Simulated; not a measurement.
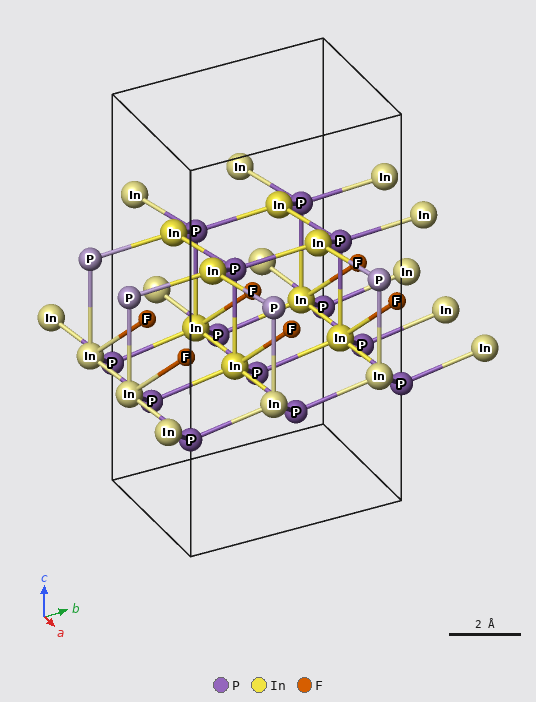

Fig. 1: The structure (ball-and-stick view of the 2 × 2 repeat of the cell, with the vacuum cut short, seen slightly off an axis; neighbours outside the cell are drawn fainter).

In₂P₂F: single-point calculation

System: In₂P₂F (slab, 5 atoms in the cell).
Method: DFT, PBE, plane waves, PAW, PAW set soft_1, spin-polarised.

The structure derives from an entry of the Crystallography Open Database. Figures and captions count atoms from 1; the log counts them from 0 in places.

Input:
```yaml
crystal:
  lattice:
    - [4.2146139046, 0.0, 0.0]
    - [-2.1073069523, 3.6499627085, 0.0]
    - [0.0, 0.0, 19.7850746821]
  atoms:
    - { symbol: P, position: [0.0, 0.0, 0.2021726005] }
    - { symbol: In, position: [0.3333333333, 0.6666666667, 0.245655098] }
    - { symbol: P, position: [0.3333333333, 0.6666666667, 0.388445911] }
    - { symbol: In, position: [0.6666666667, 0.3333333333, 0.4187537735] }
    - { symbol: F, position: [0.8888888889, 1.0, 0.3177319481], spin: 1.0 }
basis:
  ecutwfc: 420
kpoints:
  mp_grid: { grid: [9, 9, 1] }
hamiltonian:
  xc: pbe
  pseudopotentials: { kind: paw, paw: { folder: soft_1 } }
scf:
  occupations: { method: gaussian, width: 0.05 }
  mixing: { preconditioner: resta }
output:
  forces: true
  eigenvalues: true
magnetization:
  spin_polarized: true
efield:
  axis: 3
  dipole_correction: true
  ramp_width: 0.04
```

Hardware: 2 threads of Intel Xeon (Sapphire Rapids), 32 GiB of memory available, shared host.

Launched with:
```bash
dft run input.yaml --threads 2 --pin off --max-ram 6144MiB --backend cpu --events-out ev --progress --plain --runs-dir out
```

What the program printed:
```
Engine: dft, x86_64-unknown-linux-gnu
Pseudopotentials: kind: paw
Pseudopotential: P, paw, valence charge 5, recommended cutoff 420 eV (normal), [file]
Pseudopotential: In, paw, valence charge 13, recommended cutoff 420 eV (normal), [file]
Pseudopotential: F, paw, valence charge 7, recommended cutoff 420 eV (normal), [file]
Functional definition: PBE
  parameter kappa = 0.804
  parameter beta = 0.06672455060314922
  exchange = pbe_x(kappa = kappa, mu = beta*pi^2/3)
  correlation = pbe_c(beta = beta)
Crystal: 5 atoms, lattice volume = 304.357 Å³
Basis set: ecut = 420 eV, 5881 PW (Γ), exchange–correlation on 60×60×270 points (8 copies of the dense FFT grid, shifted against one another)
Bands: 27, of which v1, the nominal top of the filled ones, is band 22 counted from 1 (21 counted from 0)
Symmetry: 1 space group operations
k-points: 41 of 81 (time reversal used)
Non-local potential: P, projectors of the file, l = 0: 2, l = 1: 2, l = 2: 1
Non-local potential: In, projectors of the file, l = 0: 2, l = 1: 2, l = 2: 2, l = 3: 1
Non-local potential: F, projectors of the file, l = 0: 2, l = 1: 2, l = 2: 1
PAW form: soft (Blöchl's): semilocal exchange-correlation on the pseudo side does not see the compensation charge
PAW one-centre angular grid: P, 110 points (default); XC on 64 Gauss nodes
PAW one-centre angular grid: In, 590 points (default); XC on 64 Gauss nodes
PAW one-centre angular grid: F, 110 points (default); XC on 64 Gauss nodes
Initial density: superposition of atomic densities (neutral atoms: chi_scale 0, normalization atom)
Starting moments: Σ|m| = 1 μB on 1 of 5 sites
Initial wavefunctions: pseudopotential atomic-orbital guess
Functional: x = pbe(κ = 0.804, μ = 0.2195149727645171), c = pbe(β = 0.06672455060314922)
SCF iter   1: F=—  HF=-13515.177891 eV  |F-HF|=—  |Δ(HF+E_count)|=         —  Δρ=3.65e-2 (↑1.19e-2 ↓3.65e-2)  dr2=7.14e0  dr2_m=9.80e-1  M=0.390 μB ∫|m|=0.454 μB  β_m=0.30  ethr=3.10e-3  p=0.000 e·Å  D=2.75e-7 V/Å  ΔV_dip=-0.00 eV  dr2_dipole=2.23e-1  V_vac-E_F(+/−)=6.26/6.26 eV  ⟨swp⟩=10.3  Hψ=13837  notcnv=0
efield: sawtooth ramp at fractional position 0.7905 (placed from the atoms, in the widest stretch of the axis that holds none; the zero of the levels goes with the place), width 0.0400; the density the first Hamiltonian is built on has a dipole p = 0.000 e·Å; the dipole correction subtracts the counter field D = 2.75e-7 V/Å, which shifts the + side's vacuum level by -0.00 eV against the − side's; the planar-averaged density in the ramp window peaks in size at 3.3e-7 e/Å³
preconditioner: resta → none: no Penn estimate of ε∞ (the spectrum reads as a metal's), so the residual is mixed unfiltered; type scf.mixing.eps_inf to filter at a value of your own  [metal: Δε(μ)=0.024 eV  Ē_g=12.302 eV  σ=0.050 eV  W_gap=0.26  ℏωp=13.6 eV]
SCF iter   2: F=—  HF=-13513.984129 eV  |F-HF|=—  |Δ(HF+E_count)|=    1.19e0  Δρ=1.93e-2 (↑1.93e-2 ↓1.15e-2)  dr2=3.76e0  dr2_m=4.01e-1  M=0.387 μB ∫|m|=0.437 μB  β_m=0.30  ethr=3.10e-3  p=0.260 e·Å  D=1.54e-1 V/Å  ΔV_dip=-3.05 eV  dr2_dipole=1.19e0  V_vac-E_F(+/−)=2.53/5.58 eV  ⟨swp⟩=4.3  Hψ=5688  notcnv=0  defer=85  κ⁻¹=1.0e0(r=1)
SCF iter   3: F=—  HF=-13514.063976 eV  |F-HF|=—  |Δ(HF+E_count)|=   7.98e-2  Δρ=1.11e-2 (↑1.11e-2 ↓1.04e-2)  dr2=5.02e0  dr2_m=1.76e-1  M=0.815 μB ∫|m|=0.849 μB  β_m=0.30  ethr=3.10e-3  p=-0.084 e·Å  D=-4.97e-2 V/Å  ΔV_dip=0.98 eV  dr2_dipole=2.04e0  V_vac-E_F(+/−)=5.52/4.54 eV  ⟨swp⟩=4.3  Hψ=4733  notcnv=0  defer=91  κ⁻¹=1.4e-1(r=2)
SCF iter   4: F=—  HF=-13513.677420 eV  |F-HF|=—  |Δ(HF+E_count)|=   3.87e-1  Δρ=9.87e-3 (↑7.66e-3 ↓9.87e-3)  dr2=3.48e-1  dr2_m=1.55e-1  M=0.538 μB ∫|m|=0.572 μB  β_m=0.30  ethr=3.10e-3  p=0.118 e·Å  D=7.01e-2 V/Å  ΔV_dip=-1.39 eV  dr2_dipole=3.59e-3  V_vac-E_F(+/−)=3.95/5.34 eV  ⟨swp⟩=3.5  Hψ=4073  notcnv=0  defer=87  κ⁻¹=6.5e-3(r=3)
SCF iter   5: F=—  HF=-13513.653434 eV  |F-HF|=—  |Δ(HF+E_count)|=   2.40e-2  Δρ=6.67e-3 (↑6.67e-3 ↓5.30e-3)  dr2=6.92e-2  dr2_m=7.77e-2  M=0.575 μB ∫|m|=0.603 μB  β_m=0.30  ethr=8.09e-4  p=0.124 e·Å  D=7.39e-2 V/Å  ΔV_dip=-1.46 eV  dr2_dipole=3.70e-3  V_vac-E_F(+/−)=3.54/5.00 eV  ⟨swp⟩=3.2  Hψ=3464  notcnv=0  defer=88  κ⁻¹=7.9e-4(r=4)
SCF iter   6: F=—  HF=-13513.662746 eV  |F-HF|=—  |Δ(HF+E_count)|=   9.31e-3  Δρ=4.15e-3 (↑3.78e-3 ↓4.15e-3)  dr2=3.87e-3  dr2_m=4.31e-2  M=0.637 μB ∫|m|=0.661 μB  β_m=0.30  ethr=1.61e-4  p=0.121 e·Å  D=7.17e-2 V/Å  ΔV_dip=-1.42 eV  dr2_dipole=3.28e-4  V_vac-E_F(+/−)=3.43/4.85 eV  ⟨swp⟩=3.0  Hψ=3878  notcnv=0  defer=89  κ⁻¹=4.3e-5(r=5)
SCF iter   7: F=—  HF=-13513.673266 eV  |F-HF|=—  |Δ(HF+E_count)|=   1.05e-2  Δρ=3.06e-3 (↑3.06e-3 ↓2.94e-3)  dr2=9.58e-4  dr2_m=2.49e-2  M=0.685 μB ∫|m|=0.706 μB  β_m=1.20  ethr=9.00e-6  p=0.123 e·Å  D=7.31e-2 V/Å  ΔV_dip=-1.45 eV  dr2_dipole=1.67e-4  V_vac-E_F(+/−)=3.44/4.88 eV  ⟨swp⟩=2.0  Hψ=3500  notcnv=0  defer=88
Mixer restart at iter 7: flushing history
spin-set hold released at iteration 7 (site moments contracting): the magnetisation degrees of freedom join the quasi-Newton model from the next iteration; the mixer history was flushed
SCF iter   8: F=—  HF=-13513.696485 eV  |F-HF|=—  |Δ(HF+E_count)|=   2.32e-2  Δρ=1.58e-3 (↑1.58e-3 ↓1.03e-3)  dr2=3.19e-3  dr2_m=4.14e-3  M=0.855 μB ∫|m|=0.874 μB  β_m=1.20  ethr=2.23e-6  p=0.130 e·Å  D=7.73e-2 V/Å  ΔV_dip=-1.53 eV  dr2_dipole=2.21e-5  V_vac-E_F(+/−)=3.41/4.94 eV  ⟨swp⟩=3.2  Hψ=5017  notcnv=0  defer=88  κ⁻¹=1.0e0(r=1)
density mixer auto → broyden: no gap read (density of states about μ 0.48 of a free-electron gas's, 54 screened modes)
SCF iter   9: F=—  HF=-13513.706409 eV  |F-HF|=—  |Δ(HF+E_count)|=   9.92e-3  Δρ=1.13e-3 (↑1.13e-3 ↓5.87e-4)  dr2=3.31e-3  dr2_m=1.45e-3  M=0.930 μB ∫|m|=0.951 μB  β_m=1.20  ethr=2.23e-6  p=0.128 e·Å  D=7.61e-2 V/Å  ΔV_dip=-1.51 eV  dr2_dipole=4.06e-4  V_vac-E_F(+/−)=3.45/4.96 eV  ⟨swp⟩=3.3  Hψ=4693  notcnv=0  defer=88  κ⁻¹=7.9e-2(r=2)
SCF iter  10: F=—  HF=-13513.708573 eV  |F-HF|=—  |Δ(HF+E_count)|=   2.16e-3  Δρ=7.04e-4 (↑7.04e-4 ↓5.29e-4)  dr2=3.00e-3  dr2_m=4.07e-4  M=0.950 μB ∫|m|=0.972 μB  β_m=1.20  ethr=2.23e-6  p=0.136 e·Å  D=8.07e-2 V/Å  ΔV_dip=-1.60 eV  dr2_dipole=3.83e-4  V_vac-E_F(+/−)=3.39/4.99 eV  ⟨swp⟩=2.0  Hψ=3536  notcnv=0  defer=88  κ⁻¹=3.3e-2(r=3)
SCF iter  11: F=—  HF=-13513.708931 eV  |F-HF|=—  |Δ(HF+E_count)|=   3.58e-4  Δρ=4.25e-4 (↑3.13e-4 ↓4.25e-4)  dr2=8.63e-4  dr2_m=3.38e-5  M=0.977 μB ∫|m|=1.002 μB  β_m=1.20  ethr=2.23e-6  p=0.133 e·Å  D=7.91e-2 V/Å  ΔV_dip=-1.56 eV  dr2_dipole=1.80e-6  V_vac-E_F(+/−)=3.43/4.99 eV  ⟨swp⟩=2.8  Hψ=3892  notcnv=0  defer=90  κ⁻¹=1.2e-2(r=4)
SCF iter  12: F=—  HF=-13513.709156 eV  |F-HF|=—  |Δ(HF+E_count)|=   2.26e-4  Δρ=2.51e-4 (↑2.51e-4 ↓1.96e-4)  dr2=4.14e-4  dr2_m=5.79e-5  M=0.958 μB ∫|m|=0.981 μB  β_m=1.20  ethr=2.01e-6  p=0.133 e·Å  D=7.91e-2 V/Å  ΔV_dip=-1.56 eV  dr2_dipole=3.74e-5  V_vac-E_F(+/−)=3.41/4.98 eV  ⟨swp⟩=2.0  Hψ=3521  notcnv=0  defer=91  κ⁻¹=1.2e-2(r=5)
SCF iter  13: F=—  HF=-13513.709134 eV  |F-HF|=—  |Δ(HF+E_count)|=   2.27e-5  Δρ=1.81e-4 (↑1.81e-4 ↓1.17e-4)  dr2=1.42e-4  dr2_m=5.18e-5  M=0.953 μB ∫|m|=0.976 μB  β_m=1.20  ethr=9.63e-7  p=0.133 e·Å  D=7.92e-2 V/Å  ΔV_dip=-1.57 eV  dr2_dipole=4.43e-5  V_vac-E_F(+/−)=3.42/4.98 eV  ⟨swp⟩=2.0  Hψ=2641  notcnv=0  defer=91  κ⁻¹=6.6e-4(r=6)
SCF iter  14: F=—  HF=-13513.709286 eV  |F-HF|=—  |Δ(HF+E_count)|=   1.52e-4  Δρ=6.56e-5 (↑6.56e-5 ↓6.24e-5)  dr2=1.69e-5  dr2_m=9.49e-6  M=0.963 μB ∫|m|=0.986 μB  β_m=1.20  ethr=3.31e-7  p=0.135 e·Å  D=8.02e-2 V/Å  ΔV_dip=-1.59 eV  dr2_dipole=5.46e-6  V_vac-E_F(+/−)=3.40/4.99 eV  ⟨swp⟩=2.5  Hψ=3936  notcnv=0  defer=91  κ⁻¹=2.7e-4(r=7)
SCF iter  15: F=—  HF=-13513.709204 eV  |F-HF|=—  |Δ(HF+E_count)|=   8.25e-5  Δρ=1.54e-5 (↑1.54e-5 ↓1.53e-5)  dr2=1.69e-6  dr2_m=1.95e-7  M=0.960 μB ∫|m|=0.983 μB  β_m=1.20  ethr=3.92e-8  p=0.134 e·Å  D=8.00e-2 V/Å  ΔV_dip=-1.58 eV  dr2_dipole=1.12e-7  V_vac-E_F(+/−)=3.41/4.99 eV  ⟨swp⟩=2.7  Hψ=3622  notcnv=0  defer=95  κ⁻¹=4.2e-5(r=8)
SCF iter  16: F=—  HF=-13513.709213 eV  |F-HF|=—  |Δ(HF+E_count)|=   9.19e-6  Δρ=5.83e-6 (↑5.83e-6 ↓4.99e-6)  dr2=1.72e-7  dr2_m=3.28e-8  M=0.960 μB ∫|m|=0.982 μB  β_m=1.20  ethr=3.92e-9  p=0.134 e·Å  D=7.99e-2 V/Å  ΔV_dip=-1.58 eV  dr2_dipole=1.86e-9  V_vac-E_F(+/−)=3.41/4.99 eV  ⟨swp⟩=2.2  Hψ=3910  notcnv=0  defer=95  κ⁻¹=2.7e-5(r=8)
SCF iter  17: F=—  HF=-13513.709214 eV  |F-HF|=—  |Δ(HF+E_count)|=   1.77e-6  Δρ=1.84e-6 (↑1.62e-6 ↓1.84e-6)  dr2=2.16e-8  dr2_m=2.25e-9  M=0.960 μB ∫|m|=0.982 μB  β_m=1.20  ethr=2.33e-10  p=0.134 e·Å  D=7.99e-2 V/Å  ΔV_dip=-1.58 eV  dr2_dipole=3.44e-10  V_vac-E_F(+/−)=3.41/4.99 eV  ⟨swp⟩=15.4  Hψ=12147  notcnv=0  κ⁻¹=4.5e-6(r=8)
SCF iter  18: F=—  HF=-13513.709215 eV  |F-HF|=—  |Δ(HF+E_count)|=   3.63e-7  Δρ=1.05e-6 (↑1.05e-6 ↓8.52e-7)  dr2=3.66e-9  dr2_m=1.12e-9  M=0.960 μB ∫|m|=0.982 μB  β_m=1.20  ethr=5.02e-11  p=0.134 e·Å  D=7.99e-2 V/Å  ΔV_dip=-1.58 eV  dr2_dipole=8.93e-12  V_vac-E_F(+/−)=3.41/4.99 eV  ⟨swp⟩=4.9  Hψ=7474  notcnv=0  κ⁻¹=1.8e-6(r=8)
SCF iter  19: F=-13513.709215 eV  HF=-13513.709215 eV  |F-HF|=2.88e-8  |Δ(HF+E_count)|=   8.77e-8  Δρ=4.29e-7 (↑4.29e-7 ↓4.00e-7)  dr2=9.37e-10  dr2_m=1.94e-10  M=0.960 μB ∫|m|=0.982 μB  ethr=8.52e-12  p=0.134 e·Å  D=7.99e-2 V/Å  ΔV_dip=-1.58 eV  dr2_dipole=4.12e-12  V_vac-E_F(+/−)=3.41/4.99 eV  ⟨swp⟩=4.5  Hψ=5805  notcnv=0
SCF 1 converged in 19 iterations: F = -13513.709215 eV  dr2 = 9.37e-10
  greatest PAW one-centre occupation: 0.984 electrons in one spin orbital (limit 2), on the In atom at site 1 (counted from 0), in its partial waves of l = 2
```

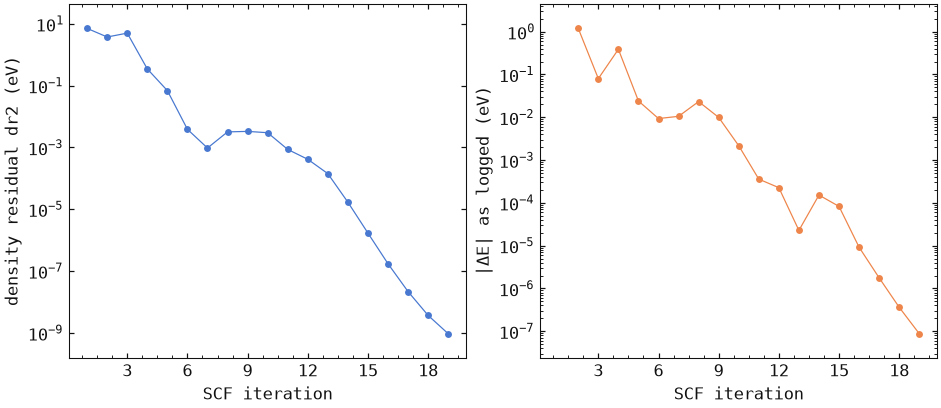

Fig. 2: Convergence of the self-consistent field: density residual dr2 and size of the energy change against the SCF iteration. The residual comes down, with one marked jump up, by a factor of about 3, at step 8.

```
this state was not tested for a lower state beside it, because the mixer in use, unlike msr1, does not test its closes by its own steps (another_mixer; see scf.mixing.algorithm and scf.lower_state_search)
SCF converged after 19 iterations
Magnetization: 0.9596 μB (21.9798 up, 21.0202 down)
Absolute magnetization: 0.9830 μB (∫|ρ↑−ρ↓|, with the PAW one-centre terms)
Spin contamination: 0.0048 ħ² per cell (⟨S²⟩ above its minimum at these occupations)
Per-site moments (μB) at R_I (Å): [(0.2994328941994139, 0.9626988000246682), (0.021520722843177097, 1.0271357248987332), (0.03806688005164818, 1.020806277143193), (0.011294252487809289, 1.03376830955034), (0.1379697313169952, 0.9626988000246682)]
Free energy (F): -13513.709215 eV
Harris-Foulkes:  -13513.709215 eV  (|F-HF|=2.88e-8)
Internal energy: -13513.707559 eV  (E = F + TS)
E sigma→0 (E₀):  -13513.708387 eV
Entropy (-TS):   -0.001656 eV (-0.331 meV/atom)
Fermi energy:    -0.177331 eV
Dipole field:    D = 0.079863 V/Å  (p = 0.134328 e·Å, saw-weighted, corrected)
Work function:   Φ+ = 3.4051 eV   Φ− = 4.9852 eV
Levels:          The Fermi level and band energies are counted from a zero that moves with the ramp; work functions are not
--- Per-component energies (eV) ---
  E_band       = -435.740860
  E_kinetic    = 767.411165
  E_local      = -20831.992708  (includes V_loc(G=0)·N_el)
  E_nonlocal   = 806.931345
  E_hartree    = 9929.949763
  E_xc         = -505.992066
  E_vxc        = -395.861599  (∫ρ·V_xc dr)
  E_paw        = -9739.245375  (= ΣΔE_a)
  E_vpaw       = -641.406090  (= ΣTr[D̂ρ^β])
  E_aug_tail   = 0.001001  (compensation charges beyond the density's cutoff)
  E_efield     = 0.005364  (sawtooth field / dipole correction)
  E_vefield    = -0.723407  (∫n·V_field dr)
  E_ewald      = 6059.223951
  E_smearing   = -0.001656  (= −TS)
  E_closure    = 0.000000  (closes the sum)
  Σ components = -13513.709215   (vs F -13513.709215, Δ=0.00e0)
--- Forces (eV/Å), atoms counted from 1 ---
  atom   1  P      0.37561040     0.06401765    -0.08488201
  atom   2  In    -0.16535053    -0.02295086    -0.13721351
  atom   3  P     -0.51043523    -0.15884293     0.52013874
  atom   4  In     0.13728486    -0.02907072    -0.29283298
  atom   5  F      0.16290030     0.14684783    -0.00523484
  max |Σ_I F_I| component: 2.46e-5 eV/Å
--- Band table (eV; the first three rows and the last of 82) ---
  k-point 0 ↑: bands = ["-22.9291", "-14.9699", "-14.8394", "-14.8274", "-14.7403", "-14.7240", "-14.4520", "-14.4013", "-14.3973", "-14.2975", "-14.2808", "-11.0990", "-10.8143", "-5.0742", "-4.9253", "-4.3093", "-3.8590", "-1.6748", "-1.2852", "-0.9130", "-0.6237", "-0.5127", "0.5359", "1.0116", "1.9939", "3.5158", "4.1563"]
  k-point 1 ↑: bands = ["-22.9264", "-14.9654", "-14.8412", "-14.8283", "-14.7408", "-14.7211", "-14.4571", "-14.4007", "-14.3884", "-14.2972", "-14.2801", "-11.0122", "-10.7192", "-5.2476", "-4.9520", "-4.3784", "-3.6276", "-2.3663", "-1.6876", "-1.1116", "-0.8864", "-0.5268", "0.8575", "1.6746", "2.2298", "3.5592", "4.0779"]
  k-point 2 ↑: bands = ["-22.9195", "-14.9583", "-14.8505", "-14.8235", "-14.7442", "-14.7092", "-14.4753", "-14.3893", "-14.3727", "-14.2960", "-14.2769", "-10.7669", "-10.4520", "-5.6420", "-5.0212", "-4.5178", "-3.7138", "-3.1028", "-2.3925", "-1.5049", "-1.1420", "-0.4689", "1.1186", "2.2572", "2.4932", "3.6051", "4.0151"]
  k-point 40 ↓: bands = ["-22.6554", "-14.9601", "-14.8442", "-14.8094", "-14.7323", "-14.6851", "-14.4711", "-14.3517", "-14.3373", "-14.2767", "-14.2566", "-10.1976", "-9.3512", "-6.1842", "-5.6508", "-4.6789", "-4.1164", "-3.4237", "-2.2202", "-1.7169", "-1.3974", "0.3687", "1.3599", "2.5300", "2.7657", "3.8734", "4.6001"]
```

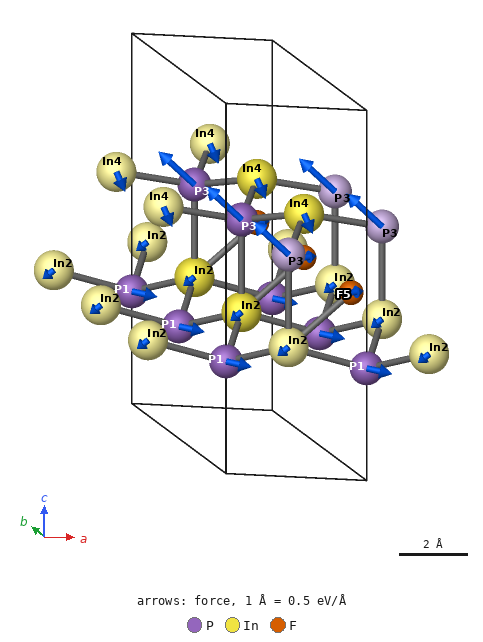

Fig. 3: Forces on the atoms as blue arrows (ball-and-stick view of the 1 × 2 repeat of the cell, with the vacuum cut short, seen slightly off an axis; neighbours outside the cell are drawn fainter; atoms are numbered from 1 in the order of the input). The largest act on P3 (0.75 eV/Å); P1 (0.39 eV/Å); In4 (0.32 eV/Å). The geometry is not a stationary point of this energy.

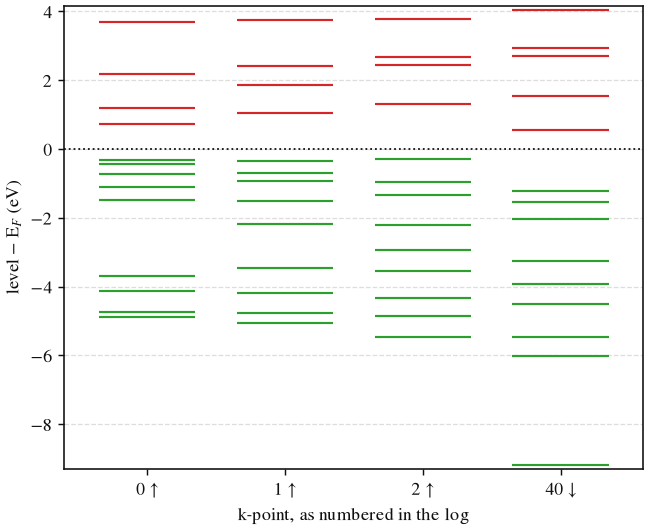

Fig. 4: Kohn–Sham levels near the Fermi level (dotted) at the few k-points that the log prints; levels within 0.02 eV of each other stand side by side. The system is metallic on the full mesh.

Key numbers:

| quantity | value |
| --- | --- |
| outcome | converged |
| electrons treated | 43 |
| free energy | −13513.7092 eV |
| Fermi energy | −0.177 eV |
| gap on the k-point mesh | none (metallic) |
| net moment of the cell | 0.96 μB |
| integrated absolute moment | 0.98 μB |
| largest force (length of the vector) | 0.746 eV/Å |
| wall time | 38 s (CPU time 75 s) |
| peak memory | 0.86 GiB |

Remarks:

Settings chosen away from the usual ones: scf.mixing.preconditioner set to resta. Warnings of the run: the state was not tested for a lower one.
